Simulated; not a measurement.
# AlBH (doublet): correlated methods under varied settings at a displaced geometry (v2)

What do other methods and options give for AlBH (doublet) at this geometry, and how long do they take?

Program: an electronic-structure code, Gaussian basis. Level of theory: the settings change from run to run. These are calculated values, not measurements.

18 further runs of the same task are left out: 3 that didn't finish, 15 set aside as unsound or not needed. Runs told in other sessions of the task aren't counted.

## 1. The geometry

The geometry is a PBE0/def2-TZVP stationary point (not a proven minimum) with its atoms shifted at random (size 0.100 Å).

3 atoms, charge 0, spin multiplicity 2.

Atoms are counted from 1 here; the program's logs count them from 0.

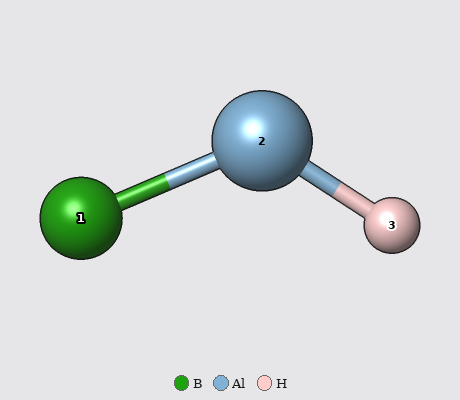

The geometry (boron green, aluminium light blue, hydrogen pink); atoms are numbered from 1 in the order of the file.

## 2. HF (UHF)/def2-mTZVP

The input, in.yaml:

```yaml
crystal:
  periodic: [false, false, false]
  atoms:
    - {symbol: B, position_ang: [0.116945, -0.143997, 1.507771]}
    - {symbol: Al, position_ang: [-0.047929, 0.099981, -0.543884]}
    - {symbol: H, position_ang: [0.028691, -1.131912, -1.612883]}
basis:
  gaussian: {orbitals: def2-mTZVP}
magnetization: {spin_polarized: true, initial_magnetization: 1}
hamiltonian: {xc: hf}
output: {forces: true, orbitals: {seedname: orbitals}}
```

Command:

```
> dft run in.yaml --threads 1 --pin off --events-out ev --progress --plain --max-ram 2393MiB
```

The log of the run:

```text
Functional definition: HF
  name "HF"
  cite "Fock, Z. Phys. 61, 126 (1930) doi:10.1007/BF01340294"
  parent pbe
  exchange = exact_x
  correlation = 0
402 factors; integrals over basis functions are off by at most 1.1e-3 eV
mean field evaluation 1: about -7264.2505 eV, gradient 6.0e0 eV
mean field evaluation 2: about -7264.2537 eV, gradient 6.0e0 eV
mean field evaluation 4: about -7264.8835 eV, gradient 1.1e0 eV
mean field evaluation 8: about -7264.9110 eV, gradient 3.4e-1 eV
mean field evaluation 16: about -7266.0953 eV, gradient 4.5e-4 eV
mean field evaluation 32: about -7266.0953 eV, gradient 2.0e-2 eV
mean field evaluation 64: about -7265.2660 eV, gradient 8.7e0 eV
mean field evaluation 96: about -7264.4076 eV, gradient 1.3e0 eV
mean field evaluation 128: about -7265.7006 eV, gradient 7.2e-1 eV
mean field evaluation 160: about -7264.5600 eV, gradient 1.8e0 eV
mean field evaluation 192: about -7264.9245 eV, gradient 8.0e-2 eV
mean field evaluation 224: about -7265.9594 eV, gradient 1.7e0 eV
mean field -7266.09527584 eV, -267.0240762507 hartree, gradient 7.6e-6 eV, S^2 1.660794; 7 other end points of the search recorded, 0 dependent functions left out
the calculation of the forces begins
reference -7266.09527584 eV, -267.0240762507 hartree; 10, 9 occupied and 34, 35 virtual orbitals, 402 factors
Total energy: -7266.09527584 eV, -267.0240762507 hartree
Atom 0 at     0.116945    -0.143997     1.507771 Å, force     0.032038    -0.133947     0.242195 eV/Å
Atom 1 at    -0.047929     0.099981    -0.543884 Å, force    -0.022190    -0.210591    -0.716288 eV/Å
Atom 2 at     0.028691    -1.131912    -1.612883 Å, force    -0.009847     0.344538     0.474093 eV/Å
Dipole moment:    -0.027511     0.157089    -0.131905 e Å
```

Run time: 1 s. Hardware: 1 thread of AMD EPYC 7B13, shared host.

From the report: ⟨S²⟩ of the determinant 1.661 (pure doublet: 0.75). The determinant of HF (⟨S²⟩ 1.66) is far from a pure spin state, so its energy mixes those of several spin states; that is harmless only where they are near-degenerate.

## 3. MRCISD+Q(relaxed)(3,3)/6-31G

The input, in.yaml:

```yaml
crystal:
  periodic: [false, false, false]
  atoms:
    - {symbol: B, position_ang: [0.116945, -0.143997, 1.507771]}
    - {symbol: Al, position_ang: [-0.047929, 0.099981, -0.543884]}
    - {symbol: H, position_ang: [0.028691, -1.131912, -1.612883]}
basis:
  gaussian: {orbitals: 6-31G}
magnetization: {spin_polarized: false, initial_magnetization: 1}
correlation: {method: fic_mrcisd_q_relaxed, electrons: outside_noble_gas, active_space: {window: {electrons: 3, orbitals: 3}, states: [{multiplicity: 2, weights: [0.5, 0.5, 0.5]}], root: 1}}
```

Launched as before.

The log of the run:

```text
Functional definition: HF
  name "HF"
  cite "Fock, Z. Phys. 61, 126 (1930) doi:10.1007/BF01340294"
  parent pbe
  exchange = exact_x
  correlation = 0
510 factors; integrals over basis functions are off by at most 1.5e-7 eV
mean field evaluation 1: about -7262.7873 eV, gradient 8.9e0 eV
mean field evaluation 2: about -7262.7902 eV, gradient 8.9e0 eV
mean field evaluation 4: about -7263.6599 eV, gradient 1.5e0 eV
mean field evaluation 8: about -7263.7068 eV, gradient 6.5e-2 eV
mean field evaluation 16: about -7263.7328 eV, gradient 2.6e-1 eV
mean field evaluation 32: about -7263.7077 eV, gradient 3.0e-1 eV
mean field evaluation 64: about -7263.7807 eV, gradient 3.1e-2 eV
mean field evaluation 96: about -7263.7070 eV, gradient 1.9e-3 eV
mean field evaluation 128: about -7263.7061 eV, gradient 1.0e-1 eV
mean field -7263.99169631 eV, -266.9467711289 hartree, gradient 2.6e-6 eV, S^2 0.750000; 13 other end points of the search recorded, 0 dependent functions left out
reference -7263.99169631 eV, -266.9467711289 hartree; 10, 9 occupied and 14, 15 virtual orbitals, 510 factors
state -7264.87431422 eV, -266.9792067388 hartree
state -7263.94701943 eV, -266.9451292841 hartree
state -7263.23260765 eV, -266.9188751354 hartree
contracted CI cycle   1: correlation 0.00000000 eV, 0.0000000000 hartree, residual 8.08e0 eV
contracted CI cycle   2: correlation -1.91772139 eV, -0.0704749613 hartree, residual 1.82e0 eV
contracted CI cycle   3: correlation -2.04352815 eV, -0.0750982745 hartree, residual 1.05e0 eV
contracted CI cycle   4: correlation -2.08866703 eV, -0.0767570977 hartree, residual 5.33e-1 eV
contracted CI cycle   5: correlation -2.10217245 eV, -0.0772534125 hartree, residual 3.24e-1 eV
contracted CI cycle   6: correlation -2.10695865 eV, -0.0774293022 hartree, residual 2.01e-1 eV
contracted CI cycle   7: correlation -2.10869093 eV, -0.0774929625 hartree, residual 9.94e-2 eV
contracted CI cycle   8: correlation -2.10908537 eV, -0.0775074577 hartree, residual 5.02e-2 eV
contracted CI cycle   9: correlation -2.10921056 eV, -0.0775120585 hartree, residual 2.77e-2 eV
contracted CI cycle  10: correlation -2.10924622 eV, -0.0775133690 hartree, residual 1.35e-2 eV
contracted CI cycle  11: correlation -2.10925327 eV, -0.0775136281 hartree, residual 8.70e-3 eV
contracted CI cycle  12: correlation -2.10925614 eV, -0.0775137336 hartree, residual 3.75e-3 eV
contracted CI cycle  13: correlation -2.10925665 eV, -0.0775137523 hartree, residual 1.36e-3 eV
contracted CI cycle  14: correlation -2.10925672 eV, -0.0775137548 hartree, residual 5.43e-4 eV
state -7264.87431422 eV, -266.9792067388 hartree; corrected -7267.20377881 eV, -267.0648129836 hartree
contracted CI cycle   1: correlation 0.00000000 eV, 0.0000000000 hartree, residual 8.30e0 eV
contracted CI cycle   2: correlation -2.07171708 eV, -0.0761341984 hartree, residual 2.11e0 eV
contracted CI cycle   3: correlation -2.28983353 eV, -0.0841498302 hartree, residual 1.20e0 eV
contracted CI cycle   4: correlation -2.37168312 eV, -0.0871577472 hartree, residual 7.49e-1 eV
contracted CI cycle   5: correlation -2.41237663 eV, -0.0886532060 hartree, residual 5.97e-1 eV
contracted CI cycle   6: correlation -2.43268511 eV, -0.0893995288 hartree, residual 3.70e-1 eV
contracted CI cycle   7: correlation -2.43866635 eV, -0.0896193353 hartree, residual 1.90e-1 eV
contracted CI cycle   8: correlation -2.44013180 eV, -0.0896731898 hartree, residual 9.15e-2 eV
contracted CI cycle   9: correlation -2.44053050 eV, -0.0896878415 hartree, residual 4.46e-2 eV
contracted CI cycle  10: correlation -2.44063064 eV, -0.0896915216 hartree, residual 1.97e-2 eV
contracted CI cycle  11: correlation -2.44064765 eV, -0.0896921470 hartree, residual 8.79e-3 eV
contracted CI cycle  12: correlation -2.44065023 eV, -0.0896922418 hartree, residual 3.90e-3 eV
contracted CI cycle  13: correlation -2.44065086 eV, -0.0896922649 hartree, residual 1.74e-3 eV
contracted CI cycle  14: correlation -2.44065101 eV, -0.0896922701 hartree, residual 9.34e-4 eV
contracted CI cycle  15: correlation -2.44065104 eV, -0.0896922714 hartree, residual 5.50e-4 eV
contracted CI cycle  16: correlation -2.44065105 eV, -0.0896922719 hartree, residual 3.35e-4 eV
contracted CI cycle  17: correlation -2.44065106 eV, -0.0896922721 hartree, residual 1.85e-4 eV
contracted CI cycle  18: correlation -2.44065106 eV, -0.0896922722 hartree, residual 9.15e-5 eV
state -7263.94701943 eV, -266.9451292841 hartree; corrected -7266.92803416 eV, -267.0546795546 hartree
contracted CI cycle   1: correlation 0.00000000 eV, 0.0000000000 hartree, residual 8.20e0 eV
contracted CI cycle   2: correlation -2.08668941 eV, -0.0766844213 hartree, residual 2.03e0 eV
contracted CI cycle   3: correlation -2.25497779 eV, -0.0828689053 hartree, residual 1.43e0 eV
contracted CI cycle   4: correlation -2.36118390 eV, -0.0867719079 hartree, residual 9.24e-1 eV
contracted CI cycle   5: correlation -2.42618361 eV, -0.0891606030 hartree, residual 7.47e-1 eV
contracted CI cycle   6: correlation -2.46489133 eV, -0.0905830856 hartree, residual 7.37e-1 eV
contracted CI cycle   7: correlation -2.50801326 eV, -0.0921677874 hartree, residual 6.49e-1 eV
contracted CI cycle   8: correlation -2.53809503 eV, -0.0932732719 hartree, residual 5.56e-1 eV
contracted CI cycle   9: correlation -2.55476772 eV, -0.0938859820 hartree, residual 3.75e-1 eV
contracted CI cycle  10: correlation -1.70293734 eV, -0.0625817931 hartree, residual 4.03e0 eV
contracted CI cycle  11: correlation -2.13076576 eV, -0.0783041974 hartree, residual 1.50e0 eV
contracted CI cycle  12: correlation -2.22285572 eV, -0.0816884410 hartree, residual 9.40e-1 eV
contracted CI cycle  13: correlation -2.25976914 eV, -0.0830449843 hartree, residual 4.65e-1 eV
contracted CI cycle  14: correlation -2.26654720 eV, -0.0832940734 hartree, residual 2.55e-1 eV
contracted CI cycle  15: correlation -2.26948853 eV, -0.0834021650 hartree, residual 1.57e-1 eV
contracted CI cycle  16: correlation -2.27091571 eV, -0.0834546130 hartree, residual 1.07e-1 eV
contracted CI cycle  17: correlation -2.27178645 eV, -0.0834866120 hartree, residual 1.18e-1 eV
contracted CI cycle  18: correlation -2.27416742 eV, -0.0835741111 hartree, residual 2.35e-1 eV
contracted CI cycle  19: correlation -2.35048447 eV, -0.0863787112 hartree, residual 1.68e0 eV
contracted CI cycle  20: correlation -2.26794523 eV, -0.0833454501 hartree, residual 2.13e-1 eV
contracted CI cycle  21: correlation -2.26930749 eV, -0.0833955122 hartree, residual 9.56e-2 eV
contracted CI cycle  22: correlation -2.26967136 eV, -0.0834088840 hartree, residual 5.24e-2 eV
contracted CI cycle  23: correlation -2.26981932 eV, -0.0834143216 hartree, residual 3.86e-2 eV
contracted CI cycle  24: correlation -2.26992454 eV, -0.0834181882 hartree, residual 3.45e-2 eV
contracted CI cycle  25: correlation -2.27003793 eV, -0.0834223551 hartree, residual 4.12e-2 eV
contracted CI cycle  26: correlation -2.27047414 eV, -0.0834383858 hartree, residual 1.35e-1 eV
contracted CI cycle  27: correlation -2.26924411 eV, -0.0833931829 hartree, residual 1.59e-1 eV
contracted CI cycle  28: correlation -2.26970780 eV, -0.0834102233 hartree, residual 3.69e-2 eV
contracted CI cycle  29: correlation -2.26977446 eV, -0.0834126730 hartree, residual 2.06e-2 eV
contracted CI cycle  30: correlation -2.26979346 eV, -0.0834133712 hartree, residual 1.29e-2 eV
contracted CI cycle  31: correlation -2.26980056 eV, -0.0834136320 hartree, residual 7.83e-3 eV
contracted CI cycle  32: correlation -2.26980342 eV, -0.0834137372 hartree, residual 4.57e-3 eV
contracted CI cycle  33: correlation -2.26980430 eV, -0.0834137694 hartree, residual 3.12e-3 eV
contracted CI cycle  34: correlation -2.26980507 eV, -0.0834137978 hartree, residual 3.03e-3 eV
contracted CI cycle  35: correlation -2.26980679 eV, -0.0834138612 hartree, residual 7.60e-3 eV
contracted CI cycle  36: correlation -2.26978562 eV, -0.0834130829 hartree, residual 4.53e-2 eV
contracted CI cycle  37: correlation -2.26980262 eV, -0.0834137078 hartree, residual 4.15e-3 eV
contracted CI cycle  38: correlation -2.26980320 eV, -0.0834137290 hartree, residual 1.55e-3 eV
contracted CI cycle  39: correlation -2.26980333 eV, -0.0834137337 hartree, residual 1.08e-3 eV
contracted CI cycle  40: correlation -2.26980338 eV, -0.0834137357 hartree, residual 7.34e-4 eV
contracted CI cycle  41: correlation -2.26980341 eV, -0.0834137366 hartree, residual 4.34e-4 eV
contracted CI cycle  42: correlation -2.26980341 eV, -0.0834137370 hartree, residual 2.93e-4 eV
contracted CI cycle  43: correlation -2.26980342 eV, -0.0834137372 hartree, residual 2.60e-4 eV
contracted CI cycle  44: correlation -2.26980343 eV, -0.0834137375 hartree, residual 4.62e-4 eV
contracted CI cycle  45: correlation -2.26980349 eV, -0.0834137396 hartree, residual 2.27e-3 eV
contracted CI cycle  46: correlation -2.26980340 eV, -0.0834137364 hartree, residual 5.41e-4 eV
contracted CI cycle  47: correlation -2.26980341 eV, -0.0834137367 hartree, residual 1.84e-4 eV
contracted CI cycle  48: correlation -2.26980341 eV, -0.0834137367 hartree, residual 9.26e-5 eV
contracted CI cycle  49: correlation -2.26980341 eV, -0.0834137368 hartree, residual 6.04e-5 eV
contracted CI cycle  50: correlation -2.26980341 eV, -0.0834137368 hartree, residual 3.60e-5 eV
state -7263.23260765 eV, -266.9188751354 hartree; corrected -7265.78348367 eV, -267.0126180999 hartree
Total energy: -7266.92803416 eV, -267.0546795546 hartree
```

Run time: 1.7 s. Hardware: 1 thread of AMD EPYC 7B13, shared host.

From the report: 5 determinants; active occupations (of the averaged states) 1.45, 0.82, 0.73.

## 4. HF (UHF)/def2-SVPD

The input, in.yaml:

```yaml
crystal:
  periodic: [false, false, false]
  atoms:
    - {symbol: B, position_ang: [0.116945, -0.143997, 1.507771]}
    - {symbol: Al, position_ang: [-0.047929, 0.099981, -0.543884]}
    - {symbol: H, position_ang: [0.028691, -1.131912, -1.612883]}
basis:
  gaussian: {orbitals: def2-SVPD}
magnetization: {spin_polarized: true, initial_magnetization: 1}
hamiltonian: {xc: hf}
output: {forces: true, orbitals: {seedname: orbitals}}
```

The command is unchanged.

The log of the run:

```text
Functional definition: HF
  name "HF"
  cite "Fock, Z. Phys. 61, 126 (1930) doi:10.1007/BF01340294"
  parent pbe
  exchange = exact_x
  correlation = 0
490 factors; integrals over basis functions are off by at most 1.1e-3 eV
mean field evaluation 1: about -7261.3556 eV, gradient 6.2e0 eV
mean field evaluation 2: about -7261.3621 eV, gradient 6.2e0 eV
mean field evaluation 4: about -7262.0625 eV, gradient 1.1e0 eV
mean field evaluation 8: about -7262.1079 eV, gradient 5.5e-1 eV
mean field evaluation 16: about -7263.3269 eV, gradient 8.7e-4 eV
mean field evaluation 32: about -7263.2807 eV, gradient 5.9e-1 eV
mean field evaluation 64: about -7263.2413 eV, gradient 2.7e-1 eV
mean field evaluation 96: about -7262.4072 eV, gradient 1.7e0 eV
mean field evaluation 128: about -7260.7777 eV, gradient 9.6e0 eV
mean field evaluation 160: about -7262.9767 eV, gradient 2.6e-1 eV
mean field evaluation 192: about -7262.5047 eV, gradient 5.9e-1 eV
mean field evaluation 224: about -7262.9996 eV, gradient 3.9e-1 eV
mean field evaluation 256: about -7262.0994 eV, gradient 1.9e-3 eV
mean field -7263.32693194 eV, -266.9223414888 hartree, gradient 8.0e-6 eV, S^2 1.680570; 8 other end points of the search recorded, 0 dependent functions left out
the calculation of the forces begins
reference -7263.32693194 eV, -266.9223414888 hartree; 10, 9 occupied and 42, 43 virtual orbitals, 490 factors
Total energy: -7263.32693194 eV, -266.9223414888 hartree
Atom 0 at     0.116945    -0.143997     1.507771 Å, force     0.029342    -0.117143     0.231823 eV/Å
Atom 1 at    -0.047929     0.099981    -0.543884 Å, force    -0.017905    -0.225389    -0.678245 eV/Å
Atom 2 at     0.028691    -1.131912    -1.612883 Å, force    -0.011437     0.342532     0.446423 eV/Å
Dipole moment:    -0.018832     0.110211    -0.085455 e Å
```

Run time: 1.8 s. Hardware: 1 thread of AMD EPYC 7B13, shared host.

From the report: ⟨S²⟩ of the determinant 1.681 (pure doublet: 0.75). The determinant of HF (⟨S²⟩ 1.68) is far from a pure spin state, so its energy mixes those of several spin states; that is harmless only where they are near-degenerate.

## 5. CASSCF(7,5)/STO-3G

The input, in.yaml:

```yaml
crystal:
  periodic: [false, false, false]
  atoms:
    - {symbol: B, position_ang: [0.116945, -0.143997, 1.507771]}
    - {symbol: Al, position_ang: [-0.047929, 0.099981, -0.543884]}
    - {symbol: H, position_ang: [0.028691, -1.131912, -1.612883]}
basis:
  gaussian: {orbitals: STO-3G, point_charges: [{charge: -1.00, position_ang: [2.959, 0.769, 0.729]}]}
magnetization: {spin_polarized: false, initial_magnetization: 1}
correlation: {active_space: {window: {electrons: 7, orbitals: 5}, states: [{multiplicity: 2, weights: [1, 1, 1, 0.5]}], root: 2}}
```

The command is unchanged.

The log of the run:

```text
Functional definition: HF
  name "HF"
  cite "Fock, Z. Phys. 61, 126 (1930) doi:10.1007/BF01340294"
  parent pbe
  exchange = exact_x
  correlation = 0
242 factors; integrals over basis functions are off by at most 3.5e-8 eV
mean field evaluation 1: about -7174.6350 eV, gradient 1.1e1 eV
mean field evaluation 2: about -7174.6427 eV, gradient 1.1e1 eV
mean field evaluation 4: about -7175.4335 eV, gradient 9.1e-1 eV
mean field evaluation 8: about -7175.4969 eV, gradient 1.2e-1 eV
mean field evaluation 16: about -7175.4533 eV, gradient 6.0e-1 eV
mean field evaluation 32: about -7174.6242 eV, gradient 2.8e0 eV
mean field evaluation 64: about -7174.5308 eV, gradient 5.6e0 eV
mean field -7175.54600980 eV, -263.6964521002 hartree, gradient 2.4e-6 eV, S^2 0.750000; 10 other end points of the search recorded, 0 dependent functions left out
reference -7175.54600980 eV, -263.6964521002 hartree; 10, 9 occupied and 5, 6 virtual orbitals, 242 factors
state -7176.70819858 eV, -263.7391617503 hartree
state -7175.77643815 eV, -263.7049201862 hartree
state -7173.92602770 eV, -263.6369188562 hartree
state -7171.57476914 eV, -263.5505116979 hartree
Total energy: -7173.92602770 eV, -263.6369188562 hartree
```

Wall time 0.51 s (1 thread of AMD EPYC 7B13, shared host).

From the report: 50 determinants; active occupations (of the averaged states) 2.00, 1.97, 1.42, 0.97, 0.64.

## 6. NEVPT2(5,7)/def2-mTZVP

The input, in.yaml:

```yaml
crystal:
  periodic: [false, false, false]
  atoms:
    - {symbol: B, position_ang: [0.116945, -0.143997, 1.507771]}
    - {symbol: Al, position_ang: [-0.047929, 0.099981, -0.543884]}
    - {symbol: H, position_ang: [0.028691, -1.131912, -1.612883]}
basis:
  gaussian: {orbitals: def2-mTZVP}
magnetization: {spin_polarized: false, initial_magnetization: 1}
hamiltonian: {pseudopotentials: {relativity: none}}
correlation: {method: sc_nevpt2, electrons: outside_noble_gas, active_space: {window: {electrons: 5, orbitals: 7}, states: [{multiplicity: 2, weights: [0.5, 1, 0.5]}]}}
accuracy: high
```

The command is unchanged.

The log of the run:

```text
Functional definition: HF
  name "HF"
  cite "Fock, Z. Phys. 61, 126 (1930) doi:10.1007/BF01340294"
  parent pbe
  exchange = exact_x
  correlation = 0
800 factors; integrals over basis functions are off by at most 3.9e-9 eV
mean field evaluation 1: about -7264.1719 eV, gradient 7.7e0 eV
mean field evaluation 2: about -7264.2047 eV, gradient 7.8e0 eV
mean field evaluation 4: about -7264.8373 eV, gradient 1.4e0 eV
mean field evaluation 8: about -7264.8742 eV, gradient 2.7e-1 eV
mean field evaluation 16: about -7264.8790 eV, gradient 1.3e-8 eV
mean field evaluation 32: about -7265.1091 eV, gradient 1.2e-7 eV
mean field evaluation 64: about -7264.8790 eV, gradient 3.2e-4 eV
mean field evaluation 96: about -7263.6107 eV, gradient 1.9e-2 eV
mean field evaluation 128: about -7265.1037 eV, gradient 4.6e-1 eV
mean field evaluation 160: about -7264.8790 eV, gradient 3.1e-5 eV
mean field evaluation 192: about -7264.8747 eV, gradient 2.5e-1 eV
mean field -7265.10912229 eV, -266.9878357763 hartree, gradient 1.7e-8 eV, S^2 0.750000; 14 other end points of the search recorded, 0 dependent functions left out
reference -7265.10912229 eV, -266.9878357763 hartree; 10, 9 occupied and 34, 35 virtual orbitals, 800 factors
state -7267.05442516 eV, -267.0593243383 hartree
state -7266.97461183 eV, -267.0563912525 hartree
state -7265.82700971 eV, -267.0142176525 hartree
state -7267.05442516 eV, -267.0593243383 hartree; corrected -7268.57546198 eV, -267.1152214103 hartree
state -7266.97461183 eV, -267.0563912525 hartree; corrected -7268.48436690 eV, -267.1118737280 hartree
state -7265.82700971 eV, -267.0142176525 hartree; corrected -7267.34538360 eV, -267.0700168635 hartree
Total energy: -7268.22239484 eV, -267.1022464325 hartree
```

Wall time 6.5 s (1 thread of AMD EPYC 7B13, shared host).

From the report: 370 determinants; active occupations (of the averaged states) 1.95, 1.61, 0.84, 0.31, 0.25, 0.02, 0.02.

[end of part 1 of 2]
